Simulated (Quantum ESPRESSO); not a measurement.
# PbSe (Clausthalite): converging a phonon run, part 3 of 6

Which settings are enough for the phonons of PbSe (Clausthalite)?

Quantum ESPRESSO 7.5; DFT LDA, scalar-relativistic, plane waves, PseudoDojo norm-conserving pseudopotentials.

So far. Step 15 (Zone-centre response, cutoff 86 Ry): The highest optical mode lies at 46.5 cm⁻¹, -0.3 from the run before. Step 17 (Linear response at Γ, cutoff 108 Ry): The highest optical mode lies at 46.5 cm⁻¹, +0.0 from the run before. The relaxed cell has a = 6.041 Å (conventional setting).

## (18) The series together: ecutwfc

No sum rule. Series, by row:

```csv
ecutwfc (Ry),mode 1 (cm⁻¹),mode 2 (cm⁻¹),mode 3 (cm⁻¹),mode 4 (cm⁻¹),mode 5 (cm⁻¹),mode 6 (cm⁻¹),pressure (GPa),CPU time (s)
30,-3.76,-3.76,-3.76,124.2,124.2,124.2,-1349,535.8
43,2.12,2.12,2.12,55.15,55.15,55.15,-472.7,1036
56,1.65,1.65,1.65,47.72,47.72,47.72,-80.73,1360
69,1.21,1.21,1.21,46.81,46.81,46.81,-4.86,2161
86,-1.09,-1.09,-1.09,46.5,46.5,46.5,0,2570
108,-0.59,-0.59,-0.59,46.51,46.51,46.51,0.01,4855
```

Shifts of the modes along the series. The frequency less that of the tightest run, optical mode 1 by ecutwfc:

```csv
ecutwfc (Ry),"frequency less that of the tightest run, optical mode 1 (cm⁻¹)"
30.0,77.7
43.0,8.64
56.0,1.21
69.0,0.3
86.0,-0.01
108.0,0
```

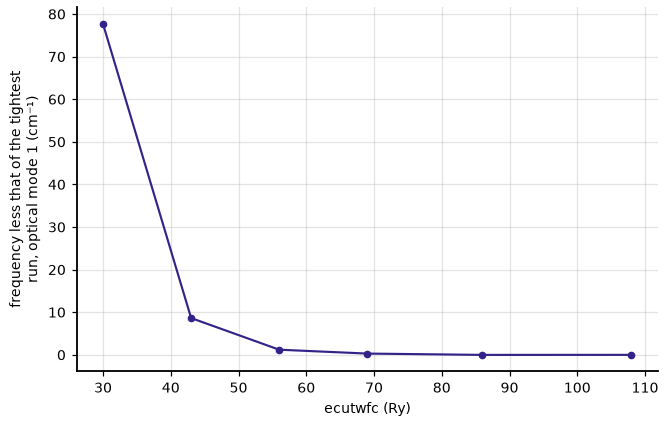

Frequency less that of the tightest run, optical mode 1 against ecutwfc.

The loosest runs are far off; in its optical modes the run next to the reference lies 0.01 cm⁻¹ from it.

## (19) Ground state, k mesh 2×2×2

scf.in reads:

```
&control
   calculation = 'scf'
   prefix = 'x'
   outdir = './tmp'
   pseudo_dir = './pseudo'
   tprnfor = .true.
   tstress = .true.
/
&system
   ibrav = 2
   celldm(1) = 11.41614124
   nat = 2
   ntyp = 2
   ecutwfc = 86.0
   occupations = 'smearing'
   smearing = 'gaussian'
   degauss = 0.002
/
&electrons
   conv_thr = 1.0d-12
   mixing_beta = 0.7
   electron_maxstep = 100
/
ATOMIC_SPECIES
 Pb    207.2000  Pb.upf
 Se     78.9710  Se.upf
ATOMIC_POSITIONS crystal
 Pb     0.000000000   0.000000000   0.000000000
 Se     0.500000000   0.500000000   0.500000000
K_POINTS automatic
 2 2 2 0 0 0
```

The run is started by

```bash
OMP_NUM_THREADS=1 mpirun -n 4 pw.x -nk 2 -in scf.in > scf.out
```

What it wrote:

```text
[banners, grids, parts of the stress and lines that vanish by symmetry left out]
[banner, memory and clock lines left out]
Program PWSCF v.7.5

[...]
kinetic-energy cutoff     =      86.0000  Ry
     charge density cutoff     =     344.0000  Ry
     scf convergence threshold =      1.0E-12
[...]
Exchange-correlation= SLA  PW   NOGX NOGC
                           (   1   4   0   0   0   0   0)
[...]
48 Sym. Ops., with inversion, found
[...]
number of k points=     3  Gaussian smearing, width (Ry)=  0.0020
[...]
End of self-consistent calculation
[...]
the Fermi energy is     9.8619 ev
!    total energy              =    -382.84099224 Ry
[...]
convergence has been achieved in  16 iterations
[...]
atom    1 type  1   force =     0.00000000    0.00000000    0.00000000
     atom    2 type  2   force =     0.00000000    0.00000000    0.00000000
     Total force =     0.000000     Total SCF correction =     0.000000
[...]
total   stress  (Ry/bohr**3)                   (kbar)     P=       27.00
[...]
XML data file, charge density, pseudopotentials, collected wavefunctions
```

Elapsed: 3.5 s, on 4 MPI ranks of Arm Neoverse V1, shared host; 14 s of CPU time.

## (20) Zone-centre response, k mesh 2×2×2

The response is a sum over the zone, so the k mesh is scanned at a fixed cell.

It starts from a fresh copy of the ground state of step 19.

ph.in reads:

```
phonons
&inputph
   prefix = 'x'
   outdir = './tmp'
   fildyn = 's.dyn'
   tr2_ph = 1.0d-18
   alpha_mix(1) = 0.4
   nmix_ph = 8
/
0.000000000000 0.000000000000 0.000000000000
```

The run is started by

```bash
OMP_NUM_THREADS=1 mpirun -n 4 ph.x -nk 2 -in ph.in > ph.out
```

What it wrote:

```text
[banners, grids, parts of the stress and lines that vanish by symmetry left out]
[banner, memory and clock lines left out]
Program PHONON v.7.5

[...]
Exchange-correlation= PW
                           (   1   4   0   0   0   0   0)
[...]
kinetic-energy cut-off    =      86.0000  Ry
     charge density cut-off    =     344.0000  Ry
     convergence threshold     =      1.0E-18
[...]
Exchange-correlation= PW
                           (   1   4   0   0   0   0   0)
[...]
q = (   0.0000000   0.0000000   0.0000000 )
     49 Sym.Ops. (with q -> -q+G )
     G cutoff = 1135.6313  (  19977 G-vectors)     FFT grid: ( 48, 48, 48)
     number of k points=     3  Gaussian smearing, width (Ry)=  0.0020
[...]
Mode symmetry, O_h (m-3m)  point group:
[...]
Representation #   1 modes #   1   2   3
[...]
End of self-consistent calculation
     Convergence has been achieved
     Representation #   2 modes #   4   5   6
[...]
End of self-consistent calculation
     Convergence has been achieved
[...]
q = (    0.000000000   0.000000000   0.000000000 )
[...]
freq (    1) =      -9.794326 [THz] =    -326.703564 [cm-1]
     freq (    2) =      -9.794326 [THz] =    -326.703564 [cm-1]
     freq (    3) =      -9.794326 [THz] =    -326.703564 [cm-1]
     freq (    4) =       0.062666 [THz] =       2.090315 [cm-1]
     freq (    5) =       0.062666 [THz] =       2.090315 [cm-1]
     freq (    6) =       0.062666 [THz] =       2.090315 [cm-1]
[...]
Mode symmetry, O_h (m-3m)  point group:
     freq (   1-   3) =       -326.7  [cm-1]   --> T_1u G_15  G_4- I
     freq (   4-   6) =          2.1  [cm-1]   --> T_1u G_15  G_4- I
```

It took 46 s on 4 MPI ranks; 3 min of CPU time.

## (21) Ground state, k mesh 3×3×3

Changes to scf.in since step 19:

```diff
@@ -30,2 +30,2 @@
 K_POINTS automatic
- 2 2 2 0 0 0
+ 3 3 3 0 0 0
```

The run is started by

```bash
OMP_NUM_THREADS=1 mpirun -n 4 pw.x -nk 4 -in scf.in > scf.out
```

What it wrote:

```text
[banners, grids, parts of the stress and lines that vanish by symmetry left out]
[banner, memory and clock lines left out]
Program PWSCF v.7.5

[...]
kinetic-energy cutoff     =      86.0000  Ry
     charge density cutoff     =     344.0000  Ry
     scf convergence threshold =      1.0E-12
[...]
Exchange-correlation= SLA  PW   NOGX NOGC
                           (   1   4   0   0   0   0   0)
[...]
48 Sym. Ops., with inversion, found
[...]
number of k points=     4  Gaussian smearing, width (Ry)=  0.0020
[...]
End of self-consistent calculation
[...]
the Fermi energy is    10.1949 ev
!    total energy              =    -382.97303693 Ry
[...]
convergence has been achieved in  11 iterations
[...]
atom    1 type  1   force =     0.00000000    0.00000000    0.00000000
     atom    2 type  2   force =     0.00000000    0.00000000   -0.00000000
     Total force =     0.000000     Total SCF correction =     0.000000
[...]
total   stress  (Ry/bohr**3)                   (kbar)     P=      -11.29
[...]
XML data file, charge density, pseudopotentials, collected wavefunctions
```

It took 3.1 s on 4 MPI ranks; 12 s of CPU time.

## (22) Linear response at Γ, k mesh 3×3×3

It starts from a fresh copy of the ground state of step 21.

ph.in is that of step 20.

The run is started by

```bash
OMP_NUM_THREADS=1 mpirun -n 4 ph.x -nk 4 -in ph.in > ph.out
```

What it wrote:

```text
[banners, grids, parts of the stress and lines that vanish by symmetry left out]
[banner, memory and clock lines left out]
Program PHONON v.7.5

[...]
Exchange-correlation= PW
                           (   1   4   0   0   0   0   0)
[...]
kinetic-energy cut-off    =      86.0000  Ry
     charge density cut-off    =     344.0000  Ry
     convergence threshold     =      1.0E-18
[...]
Exchange-correlation= PW
                           (   1   4   0   0   0   0   0)
[...]
q = (   0.0000000   0.0000000   0.0000000 )
     49 Sym.Ops. (with q -> -q+G )
     G cutoff = 1135.6313  (  39957 G-vectors)     FFT grid: ( 48, 48, 48)
     number of k points=     4  Gaussian smearing, width (Ry)=  0.0020
[...]
Mode symmetry, O_h (m-3m)  point group:
[...]
Representation #   1 modes #   1   2   3
[...]
End of self-consistent calculation
     Convergence has been achieved
     Representation #   2 modes #   4   5   6
[...]
End of self-consistent calculation
     Convergence has been achieved
[...]
q = (    0.000000000   0.000000000   0.000000000 )
[...]
freq (    1) =       0.066057 [THz] =       2.203426 [cm-1]
     freq (    2) =       0.066057 [THz] =       2.203426 [cm-1]
     freq (    3) =       0.066057 [THz] =       2.203426 [cm-1]
     freq (    4) =       0.828127 [THz] =      27.623356 [cm-1]
     freq (    5) =       0.828127 [THz] =      27.623356 [cm-1]
     freq (    6) =       0.828127 [THz] =      27.623356 [cm-1]
[...]
Mode symmetry, O_h (m-3m)  point group:
     freq (   1-   3) =          2.2  [cm-1]   --> T_1u G_15  G_4- I
     freq (   4-   6) =         27.6  [cm-1]   --> T_1u G_15  G_4- I
```

Run time: 43 s. Hardware: 4 MPI ranks.

## (23) Ground state, k mesh 4×4×4

Changes to scf.in since step 21:

```diff
@@ -30,2 +30,2 @@
 K_POINTS automatic
- 3 3 3 0 0 0
+ 4 4 4 0 0 0
```

The run is started by

```bash
OMP_NUM_THREADS=1 mpirun -n 4 pw.x -nk 4 -in scf.in > scf.out
```

What it wrote:

```text
[banners, grids, parts of the stress and lines that vanish by symmetry left out]
[banner, memory and clock lines left out]
Program PWSCF v.7.5

[...]
kinetic-energy cutoff     =      86.0000  Ry
     charge density cutoff     =     344.0000  Ry
     scf convergence threshold =      1.0E-12
[...]
Exchange-correlation= SLA  PW   NOGX NOGC
                           (   1   4   0   0   0   0   0)
[...]
48 Sym. Ops., with inversion, found
[...]
number of k points=     8  Gaussian smearing, width (Ry)=  0.0020
[...]
End of self-consistent calculation
[...]
the Fermi energy is     9.8599 ev
!    total energy              =    -382.96219564 Ry
[...]
convergence has been achieved in  10 iterations
[...]
atom    1 type  1   force =     0.00000000    0.00000000    0.00000000
     atom    2 type  2   force =     0.00000000    0.00000000    0.00000000
     Total force =     0.000000     Total SCF correction =     0.000000
[...]
total   stress  (Ry/bohr**3)                   (kbar)     P=       -0.79
[...]
XML data file, charge density, pseudopotentials, collected wavefunctions
```

Run time: 4.7 s. Hardware: 4 MPI ranks; 18 s of CPU time.

## (24) Zone-centre response, k mesh 4×4×4

It starts from a fresh copy of the ground state of step 23.

ph.in is that of step 22.

The run is started by

```bash
OMP_NUM_THREADS=1 mpirun -n 4 ph.x -nk 4 -in ph.in > ph.out
```

What it wrote:

```text
[banners, grids, parts of the stress and lines that vanish by symmetry left out]
[banner, memory and clock lines left out]
Program PHONON v.7.5

[...]
Exchange-correlation= PW
                           (   1   4   0   0   0   0   0)
[...]
kinetic-energy cut-off    =      86.0000  Ry
     charge density cut-off    =     344.0000  Ry
     convergence threshold     =      1.0E-18
[...]
Exchange-correlation= PW
                           (   1   4   0   0   0   0   0)
[...]
q = (   0.0000000   0.0000000   0.0000000 )
     49 Sym.Ops. (with q -> -q+G )
     G cutoff = 1135.6313  (  39957 G-vectors)     FFT grid: ( 48, 48, 48)
     number of k points=     8  Gaussian smearing, width (Ry)=  0.0020
[...]
Mode symmetry, O_h (m-3m)  point group:
[...]
Representation #   1 modes #   1   2   3
[...]
End of self-consistent calculation
     Convergence has been achieved
     Representation #   2 modes #   4   5   6
[...]
End of self-consistent calculation
     Convergence has been achieved
[...]
q = (    0.000000000   0.000000000   0.000000000 )
[...]
freq (    1) =      -4.939800 [THz] =    -164.773991 [cm-1]
     freq (    2) =      -4.939800 [THz] =    -164.773991 [cm-1]
     freq (    3) =      -4.939800 [THz] =    -164.773991 [cm-1]
     freq (    4) =      -0.015631 [THz] =      -0.521378 [cm-1]
     freq (    5) =      -0.015631 [THz] =      -0.521378 [cm-1]
     freq (    6) =      -0.015631 [THz] =      -0.521378 [cm-1]
[...]
Mode symmetry, O_h (m-3m)  point group:
     freq (   1-   3) =       -164.8  [cm-1]   --> T_1u G_15  G_4- I
     freq (   4-   6) =         -0.5  [cm-1]   --> T_1u G_15  G_4- I
```

Elapsed: 83 s, on 4 MPI ranks.

## (25) Self-consistent run for the response, k mesh 6×6×6

Changes to scf.in since step 23:

```diff
@@ -30,2 +30,2 @@
 K_POINTS automatic
- 4 4 4 0 0 0
+ 6 6 6 0 0 0
```

The run is started by

```bash
OMP_NUM_THREADS=1 mpirun -n 4 pw.x -nk 4 -in scf.in > scf.out
```

What it wrote:

```text
[banners, grids, parts of the stress and lines that vanish by symmetry left out]
[banner, memory and clock lines left out]
Program PWSCF v.7.5

[...]
kinetic-energy cutoff     =      86.0000  Ry
     charge density cutoff     =     344.0000  Ry
     scf convergence threshold =      1.0E-12
[...]
Exchange-correlation= SLA  PW   NOGX NOGC
                           (   1   4   0   0   0   0   0)
[...]
48 Sym. Ops., with inversion, found
[...]
number of k points=    16  Gaussian smearing, width (Ry)=  0.0020
[...]
End of self-consistent calculation
[...]
the Fermi energy is     9.8627 ev
!    total energy              =    -382.96320757 Ry
[...]
convergence has been achieved in  12 iterations
[...]
atom    1 type  1   force =     0.00000000    0.00000000   -0.00000000
     atom    2 type  2   force =     0.00000000    0.00000000    0.00000000
     Total force =     0.000000     Total SCF correction =     0.000000
[...]
total   stress  (Ry/bohr**3)                   (kbar)     P=       -0.87
[...]
XML data file, charge density, pseudopotentials, collected wavefunctions
```

Run time: 9.1 s. Hardware: 4 MPI ranks.

## (26) Zone-centre response, k mesh 6×6×6

It starts from a fresh copy of the ground state of step 25.

ph.in is that of step 24.

The run is started by

```bash
OMP_NUM_THREADS=1 mpirun -n 4 ph.x -nk 4 -in ph.in > ph.out
```

What it wrote:

```text
[banners, grids, parts of the stress and lines that vanish by symmetry left out]
[banner, memory and clock lines left out]
Program PHONON v.7.5

[...]
Exchange-correlation= PW
                           (   1   4   0   0   0   0   0)
[...]
kinetic-energy cut-off    =      86.0000  Ry
     charge density cut-off    =     344.0000  Ry
     convergence threshold     =      1.0E-18
[...]
Exchange-correlation= PW
                           (   1   4   0   0   0   0   0)
[...]
q = (   0.0000000   0.0000000   0.0000000 )
     49 Sym.Ops. (with q -> -q+G )
     G cutoff = 1135.6313  (  39957 G-vectors)     FFT grid: ( 48, 48, 48)
     number of k points=    16  Gaussian smearing, width (Ry)=  0.0020
[...]
Mode symmetry, O_h (m-3m)  point group:
[...]
Representation #   1 modes #   1   2   3
[...]
End of self-consistent calculation
     Convergence has been achieved
     Representation #   2 modes #   4   5   6
[...]
End of self-consistent calculation
     Convergence has been achieved
[...]
q = (    0.000000000   0.000000000   0.000000000 )
[...]
freq (    1) =      -2.458253 [THz] =     -81.998507 [cm-1]
     freq (    2) =      -2.458253 [THz] =     -81.998507 [cm-1]
     freq (    3) =      -2.458253 [THz] =     -81.998507 [cm-1]
     freq (    4) =       0.078258 [THz] =       2.610396 [cm-1]
     freq (    5) =       0.078258 [THz] =       2.610396 [cm-1]
     freq (    6) =       0.078258 [THz] =       2.610396 [cm-1]
[...]
Mode symmetry, O_h (m-3m)  point group:
     freq (   1-   3) =        -82.0  [cm-1]   --> T_1u G_15  G_4- I
     freq (   4-   6) =          2.6  [cm-1]   --> T_1u G_15  G_4- I
```

Wall time 2.3 min (4 MPI ranks).

## (27) Ground state, k mesh 8×8×8

Changes to scf.in since step 25:

```diff
@@ -30,2 +30,2 @@
 K_POINTS automatic
- 6 6 6 0 0 0
+ 8 8 8 0 0 0
```

The run is started by

```bash
OMP_NUM_THREADS=1 mpirun -n 4 pw.x -nk 4 -in scf.in > scf.out
```

What it wrote:

```text
[banners, grids, parts of the stress and lines that vanish by symmetry left out]
[banner, memory and clock lines left out]
Program PWSCF v.7.5

[...]
kinetic-energy cutoff     =      86.0000  Ry
     charge density cutoff     =     344.0000  Ry
     scf convergence threshold =      1.0E-12
[...]
Exchange-correlation= SLA  PW   NOGX NOGC
                           (   1   4   0   0   0   0   0)
[...]
48 Sym. Ops., with inversion, found
[...]
number of k points=    29  Gaussian smearing, width (Ry)=  0.0020
[...]
End of self-consistent calculation
[...]
the Fermi energy is     9.8645 ev
!    total energy              =    -382.96290300 Ry
[...]
convergence has been achieved in  12 iterations
[...]
atom    1 type  1   force =     0.00000000    0.00000000    0.00000000
     atom    2 type  2   force =    -0.00000000   -0.00000000   -0.00000000
     Total force =     0.000000     Total SCF correction =     0.000000
[...]
total   stress  (Ry/bohr**3)                   (kbar)     P=       -0.23
[...]
XML data file, charge density, pseudopotentials, collected wavefunctions
```

The job ended after 17 s (4 MPI ranks; 66 s of CPU time).

## (28) Zone-centre response, k mesh 8×8×8

It starts from a fresh copy of the ground state of step 27.

ph.in is that of step 26.

The run is started by

```bash
OMP_NUM_THREADS=1 mpirun -n 4 ph.x -nk 4 -in ph.in > ph.out
```

What it wrote:

```text
[banners, grids, parts of the stress and lines that vanish by symmetry left out]
[banner, memory and clock lines left out]
Program PHONON v.7.5

[...]
Exchange-correlation= PW
                           (   1   4   0   0   0   0   0)
[...]
kinetic-energy cut-off    =      86.0000  Ry
     charge density cut-off    =     344.0000  Ry
     convergence threshold     =      1.0E-18
[...]
Exchange-correlation= PW
                           (   1   4   0   0   0   0   0)
[...]
q = (   0.0000000   0.0000000   0.0000000 )
     49 Sym.Ops. (with q -> -q+G )
     G cutoff = 1135.6313  (  39957 G-vectors)     FFT grid: ( 48, 48, 48)
     number of k points=    29  Gaussian smearing, width (Ry)=  0.0020
[...]
Mode symmetry, O_h (m-3m)  point group:
[...]
Representation #   1 modes #   1   2   3
[...]
End of self-consistent calculation
     Convergence has been achieved
     Representation #   2 modes #   4   5   6
[...]
End of self-consistent calculation
     Convergence has been achieved
[...]
q = (    0.000000000   0.000000000   0.000000000 )
[...]
freq (    1) =      -0.935855 [THz] =     -31.216775 [cm-1]
     freq (    2) =      -0.935855 [THz] =     -31.216775 [cm-1]
     freq (    3) =      -0.935855 [THz] =     -31.216775 [cm-1]
     freq (    4) =       0.014161 [THz] =       0.472350 [cm-1]
     freq (    5) =       0.014161 [THz] =       0.472350 [cm-1]
     freq (    6) =       0.014161 [THz] =       0.472350 [cm-1]
[...]
Mode symmetry, O_h (m-3m)  point group:
     freq (   1-   3) =        -31.2  [cm-1]   --> T_1u G_15  G_4- I
     freq (   4-   6) =          0.5  [cm-1]   --> T_1u G_15  G_4- I
```

Wall time 4.3 min (4 MPI ranks).

## (29) Linear response at Γ, k mesh 12×12×12

It starts from a fresh copy of the ground state of step 4.

ph.in is that of step 28.

What it wrote:

```text
[banners, grids, parts of the stress and lines that vanish by symmetry left out]
[banner, memory and clock lines left out]
Program PHONON v.7.5

[...]
Exchange-correlation= PW
                           (   1   4   0   0   0   0   0)
[...]
kinetic-energy cut-off    =      86.0000  Ry
     charge density cut-off    =     344.0000  Ry
     convergence threshold     =      1.0E-18
[...]
Exchange-correlation= PW
                           (   1   4   0   0   0   0   0)
[...]
q = (   0.0000000   0.0000000   0.0000000 )
     49 Sym.Ops. (with q -> -q+G )
     G cutoff = 1135.6313  (  39957 G-vectors)     FFT grid: ( 48, 48, 48)
     number of k points=    72  Gaussian smearing, width (Ry)=  0.0020
[...]
Mode symmetry, O_h (m-3m)  point group:
[...]
Representation #   1 modes #   1   2   3
[...]
End of self-consistent calculation
     Convergence has been achieved
     Representation #   2 modes #   4   5   6
[...]
End of self-consistent calculation
     Convergence has been achieved
[...]
q = (    0.000000000   0.000000000   0.000000000 )
[...]
freq (    1) =      -0.032598 [THz] =      -1.087367 [cm-1]
     freq (    2) =      -0.032598 [THz] =      -1.087367 [cm-1]
     freq (    3) =      -0.032598 [THz] =      -1.087367 [cm-1]
     freq (    4) =       1.394095 [THz] =      46.502019 [cm-1]
     freq (    5) =       1.394095 [THz] =      46.502019 [cm-1]
     freq (    6) =       1.394095 [THz] =      46.502019 [cm-1]
[...]
Mode symmetry, O_h (m-3m)  point group:
     freq (   1-   3) =         -1.1  [cm-1]   --> T_1u G_15  G_4- I
     freq (   4-   6) =         46.5  [cm-1]   --> T_1u G_15  G_4- I
```

Run time: 10 min. Hardware: 4 MPI ranks.

The highest optical mode lies at 46.5 cm⁻¹, +77.7 from the run before.

## (30) Self-consistent run for the response, k mesh 16×16×16

Changes to scf.in since step 27:

```diff
@@ -30,2 +30,2 @@
 K_POINTS automatic
- 8 8 8 0 0 0
+ 16 16 16 0 0 0
```

The run is started by

```bash
OMP_NUM_THREADS=1 mpirun -n 4 pw.x -nk 4 -in scf.in > scf.out
```

What it wrote:

```text
[banners, grids, parts of the stress and lines that vanish by symmetry left out]
[banner, memory and clock lines left out]
Program PWSCF v.7.5

[...]
kinetic-energy cutoff     =      86.0000  Ry
     charge density cutoff     =     344.0000  Ry
     scf convergence threshold =      1.0E-12
[...]
Exchange-correlation= SLA  PW   NOGX NOGC
                           (   1   4   0   0   0   0   0)
[...]
48 Sym. Ops., with inversion, found
[...]
number of k points=   145  Gaussian smearing, width (Ry)=  0.0020
[...]
End of self-consistent calculation
[...]
the Fermi energy is     9.8653 ev
!    total energy              =    -382.96279255 Ry
[...]
convergence has been achieved in  12 iterations
[...]
atom    1 type  1   force =     0.00000000    0.00000000    0.00000000
     atom    2 type  2   force =     0.00000000    0.00000000    0.00000000
     Total force =     0.000000     Total SCF correction =     0.000000
[...]
total   stress  (Ry/bohr**3)                   (kbar)     P=        0.05
[...]
XML data file, charge density, pseudopotentials, collected wavefunctions
```

The job ended after 74 s (4 MPI ranks).

(Continued in part 4 of 6.)

[Host names and launcher messages were left out of these logs when they were recorded.]

[Logs are printed without paths, hosts, clocks, repeated set-up lines and the standing remarks that a program may print on its own settings, such as how far it seeks lower states.]

[Hosts, paths, dates, database ids (printed as entryN), source tags and the programs' standing remarks are cut or masked in the printed files.]
